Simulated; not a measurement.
# Counting the atoms in a cell of LaSi₂

LaSi₂ (space group I4₁/amd, No. 141), a = 4.266 Å and c = 13.792 Å. The picture shows the structure after relaxing cell and atoms with PBE with D3(BJ) dispersion.

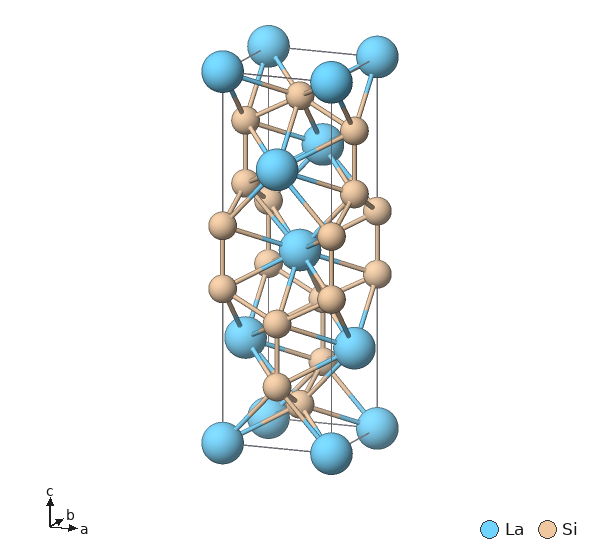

An atom on a face belongs half to this cell, one on an edge a quarter and one at a corner an eighth, since the neighbouring cells share it. That gives:

```
element        place  drawn  share of each  atoms
     La  at a corner      8            1/8      1
     La    on a face      4            1/2      2
     La       inside      1              1      1
     Si   on an edge      8            1/4      2
     Si    on a face      8            1/2      4
     Si       inside      2              1      2
```

So the cell holds 4 La and 8 Si, which is four formula units of LaSi₂.

Its volume is 250.98 Å³ and the atoms in it weigh 780.30 u, so the density is 780.30 × 1.6605 / 250.98 = 5.16 g/cm³.

Run time: 16 s on 8 threads of Arm Neoverse V2, shared host (cell relaxation, PBE+D3(BJ), LaSi2, 6 atoms, k-mesh 10×10×10, cutoff 420 eV).
